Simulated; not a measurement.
# Vibrational modes of NbN

NbN in the hexagonal space group P6₃/mmc. Drawn is one of the zone-centre modes. The arrows give direction and relative size of each atom's displacement. Modes computed with LDA by linear response (a plane-wave cutoff of 420 eV and 21 × 21 × 10 k-points), at the computed lattice constants.

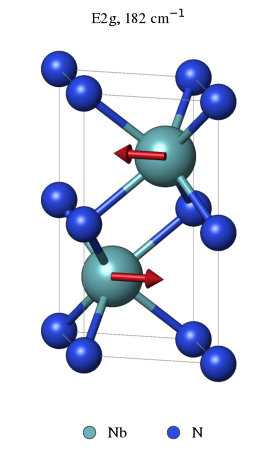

The E2g mode at 182 cm⁻¹ is twofold, so the motion can also point elsewhere; in it only Nb atoms move.

Run time: 2.3 min on 4 threads of Arm Neoverse V1, shared host (DFPT phonons, LDA, NbN, 4 atoms, k-mesh 21×21×10, cutoff 420 eV).
